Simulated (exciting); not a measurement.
# Br K-edge absorption of KBr, all-electron BSE, part 2 of 2

Aim: the Br K absorption edge of KBr with the electron–hole interaction treated explicitly, and what each term of the kernel does.

exciting sodium; X-ray absorption, core-level Bethe-Salpeter equation, exchange and statically screened direct term, Tamm-Dancoff, all-electron LAPW+lo PBE.

So far. Step 5 (Independent particles): Maxima (height): 6.8 eV (0.64), 13.9 eV (0.52) and 19.5 eV (0.57). Against the singlet run the r.m.s. difference is 57 %. Moving the earlier curve by +3.7 eV leaves 28 %. The highest maximum lies at 6.8 eV (0.64), against 0.6 eV (1.00). Step 6 (Exchange alone): Maxima (height): 6.8 eV (0.64), 13.9 eV (0.52) and 19.5 eV (0.57). The spectrum is that of the independent-particle run within 1 %.

### Step 8. A changed run

In this try the input is made faulty on purpose, to show what that does.

Input file input.xml:

```
<input>
  <title>KBr</title>
  <structure speciespath="." autormt="false" epslat="1.0e-5">
    <crystal>
      <basevect>0.0000000000 6.2360962101 6.2360962101</basevect>
      <basevect>6.2360962101 0.0000000000 6.2360962101</basevect>
      <basevect>6.2360962101 6.2360962101 0.0000000000</basevect>
    </crystal>
    <species speciesfile="Br.xml" rmt="2.300">
      <atom coord="0.5000000000 0.5000000000 0.5000000000"/>
    </species>
    <species speciesfile="K.xml" rmt="2.464">
      <atom coord="0.0000000000 0.0000000000 0.0000000000"/>
    </species>
  </structure>
  <groundstate do="skip" xctype="GGA_PBE" ngridk="4 4 4" rgkmax="7" gmaxvr="14" nempty="8" swidth="0.001" maxscl="100" epsengy="1e-5"/>
  <xs xstype="BSE" ngridk="4 4 4" ngridq="4 4 4" vkloff="0.097 0.273 0.493" rgkmax="7" nempty="35" gqmax="0.6" lmaxapwwf="5" lmaxemat="2" broad="0.04630" tevout="true">
    <energywindow intv="488.672 490.289" points="439"/>
    <screening screentype="full" nempty="57"/>
    <BSE xas="true" xasspecies="1" xasatom="1" xasedge="K" bsetype="singlet" nstlxas="1 31"/>
    <qpointset>
      <qpoint>0 0 0</qpoint>
    </qpointset>
    <plan>
      <doonly task="xsgeneigvec"/>
      <doonly task="screen"/>
      <doonly task="scrcoulint"/>
      <doonly task="exccoulint"/>
    </plan>
  </xs>
</input>
```

Input file input.xml for the last start (plan only):

```
  <plan>
    <doonly task="bse"/>
  </plan>
```

On the command line:

```
> OMP_NUM_THREADS=1 mpirun -n 2 exciting
> OMP_NUM_THREADS=2 exciting
```

Numbers of over 12 decimals in the logs are rounded to 6 here.

Log:

```text
| EXCITING SODIUM started for task xsgeneigvec ( 301)                          =
One-shot GS runs for BSE calculations
One-shot GS runs for k+qmt/2 grids
Info(xsgeneigvec): Generating eigenvectors for Q-point      1
Info(xsgeneigvec): Generation of eigenvectors finished
| EXCITING SODIUM started for task screen ( 430)                               =
Info(screenlauncher): Calculating screening for unshifted q-grid.
Info(screenlauncher): Number of q points:       8
Info(screenlauncher): lowest (partially)  unoccupied state:     14
[...]
Info(setup_bse_block): Setting up RR part of hamiltonian
Info(setup_bse_block): Singlet spin state
Info(bse): Diagonalizing RR Hamiltonian (TDA)
Info(bse): Invoking Lapack routine ZHEEVR
      3968 eigen solutions found in the interval:
         i1=       1 i2=    3968
Info(bse): Writing excition energies and oscillator strengths to text file.
Info(makespectrum_dist): Making spectrum using formula for coupling with time reversed AR basis.
Info(makespectrum_dist): Using formalism for vanishing momentum transfer.
Info(writederived): Writing quantities derived from the macroscopic dielectric function.
Info(bselauncher): Spectrum finished for iqmt=  1
Info(bselauncher): All done for BSE type singlet
```

The job ended after 8.6 min (2 MPI ranks of Intel Xeon at 2.70GHz, shared host).

The input has a fault: the cutoff of the kernels is far too low. Against the singlet run the r.m.s. difference is 23 %. The highest maximum lies at 1.2 eV (0.74), against 0.6 eV (1.00). The first bright state moves from -0.42 to -0.22 eV. The kernels miss the short-range part of the Coulomb interaction, its components above their cutoff.

| E (eV) | first run | this run |
| --- | --- | --- |
| -10.0 | 0.03 | 0.02 |
| -9.0 | 0.03 | 0.02 |
| -8.0 | 0.04 | 0.03 |
| -7.0 | 0.04 | 0.03 |
| -6.0 | 0.06 | 0.04 |
| -5.0 | 0.07 | 0.05 |
| -4.0 | 0.10 | 0.07 |
| -3.0 | 0.15 | 0.10 |
| -2.0 | 0.25 | 0.15 |
| -1.0 | 0.49 | 0.27 |
| 0.0 | 0.88 | 0.51 |
| 1.0 | 0.97 | 0.73 |
| 2.0 | 0.81 | 0.70 |
| 3.0 | 0.75 | 0.67 |
| 4.0 | 0.70 | 0.70 |
| 5.0 | 0.58 | 0.65 |
| 6.0 | 0.44 | 0.50 |
| 7.0 | 0.35 | 0.38 |
| 8.0 | 0.35 | 0.34 |
| 9.0 | 0.42 | 0.40 |
| 10.0 | 0.46 | 0.46 |
| 11.0 | 0.49 | 0.50 |
| 12.0 | 0.49 | 0.54 |
| 13.0 | 0.43 | 0.50 |
| 14.0 | 0.40 | 0.46 |
| 15.0 | 0.39 | 0.45 |
| 16.0 | 0.39 | 0.44 |
| 17.0 | 0.41 | 0.46 |
| 18.0 | 0.39 | 0.49 |
| 19.0 | 0.35 | 0.45 |
| 20.0 | 0.30 | 0.41 |
| 21.0 | 0.26 | 0.35 |
| 22.0 | 0.23 | 0.31 |

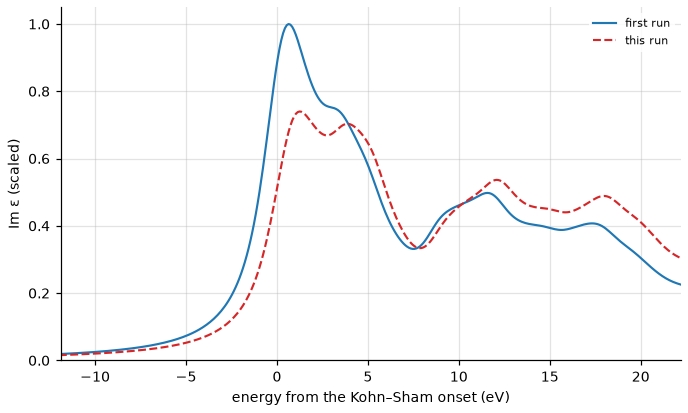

This run beside the first singlet run.

### Step 9. From independent particles to the full kernel

| level | curve passes 0.15 (eV) | highest maximum (eV) | its height |
| --- | --- | --- | --- |
| IP | 0.4 | 6.8 | 0.64 |
| RPA | 0.4 | 6.8 | 0.64 |
| singlet | -3.0 | 0.6 | 1.00 |

| E (eV) | IP | RPA | singlet |
| --- | --- | --- | --- |
| -9.0 | 0.02 | 0.02 | 0.03 |
| -8.0 | 0.02 | 0.02 | 0.04 |
| -7.0 | 0.02 | 0.02 | 0.04 |
| -6.0 | 0.02 | 0.02 | 0.06 |
| -5.0 | 0.03 | 0.03 | 0.07 |
| -4.0 | 0.03 | 0.03 | 0.10 |
| -3.0 | 0.04 | 0.04 | 0.15 |
| -2.0 | 0.06 | 0.06 | 0.25 |
| -1.0 | 0.08 | 0.08 | 0.49 |
| 0.0 | 0.12 | 0.12 | 0.88 |
| 1.0 | 0.21 | 0.21 | 0.97 |
| 2.0 | 0.35 | 0.35 | 0.81 |
| 3.0 | 0.49 | 0.49 | 0.75 |
| 4.0 | 0.55 | 0.55 | 0.70 |
| 5.0 | 0.59 | 0.59 | 0.58 |
| 6.0 | 0.61 | 0.61 | 0.44 |
| 7.0 | 0.63 | 0.63 | 0.35 |
| 8.0 | 0.51 | 0.51 | 0.35 |
| 9.0 | 0.39 | 0.39 | 0.42 |
| 10.0 | 0.41 | 0.41 | 0.46 |
| 11.0 | 0.43 | 0.43 | 0.49 |
| 12.0 | 0.44 | 0.44 | 0.49 |
| 13.0 | 0.49 | 0.49 | 0.43 |
| 14.0 | 0.52 | 0.52 | 0.40 |
| 15.0 | 0.52 | 0.52 | 0.39 |
| 16.0 | 0.51 | 0.51 | 0.39 |
| 17.0 | 0.49 | 0.49 | 0.41 |
| 18.0 | 0.51 | 0.51 | 0.39 |
| 19.0 | 0.56 | 0.56 | 0.35 |
| 20.0 | 0.56 | 0.56 | 0.30 |
| 21.0 | 0.56 | 0.56 | 0.26 |
| 22.0 | 0.51 | 0.51 | 0.23 |

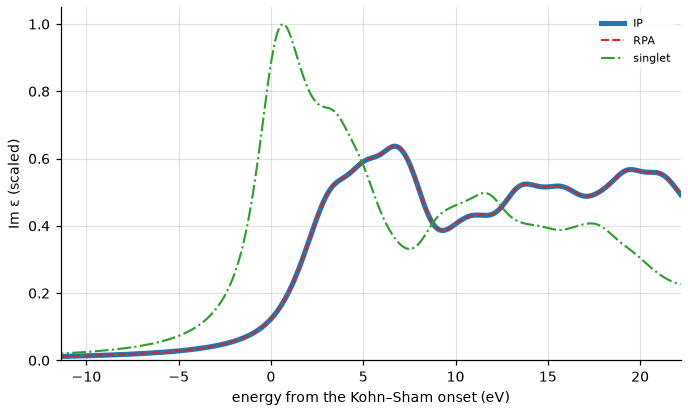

The spectrum at each level.

### Step 10. Outcome

| Property | Result |
| --- | --- |
| absorber and edge | Br K, atom 1 |
| surroundings | 6 K at 3.30 Å (octahedral, site symmetry m-3m) |
| first bright state | -0.42 eV from the Kohn–Sham onset, on this mesh |
| highest maximum | 0.6 eV |
| cost of the BSE run | 43 min on 2 MPI ranks of Intel Xeon at 2.70GHz, shared host; the last task ran on as many threads |

Is a core exciton bound? Undecided on this mesh: the first bright state (over 5 % of the brightest) lies at -0.42 eV from the Kohn–Sham onset and at -0.71 eV from the lowest bare transition of its own mesh; weaker or dark states reach down to -1.36 eV. Changing the half width (eV) from 1.26 to 3.78 alters the spectrum by 30 % r.m.s. Exchange alone changes the independent-particle spectrum by 0.0 % r.m.s. With 64 k points the binding energies are rough, and fine structure above the first lines is partly noise of the mesh. The kernel cutoff is low for a compact core orbital, so the effect of exchange is a lower bound. The zero comes from the unshifted 4×4×4 ground-state mesh; it is exact only where the band minimum lies on that mesh. The Kohn–Sham onset, 13309 eV, is no photon energy: the scale needs a rigid shift. No quasiparticle correction widens the gap or stretches the bands. Vibrations and energy-dependent lifetimes are left out. The structure is a published determination, not relaxed.

[Banner, clock and machine lines of the logs are left out without a mark of their own.]

[Logs are printed without paths, hosts, clocks, repeated set-up lines and the standing remarks that a program may print on its own settings, such as how far it seeks lower states.]

[Hosts, paths, dates, database ids (printed as entryN), source tags and the programs' standing remarks are cut or masked in the printed files.]
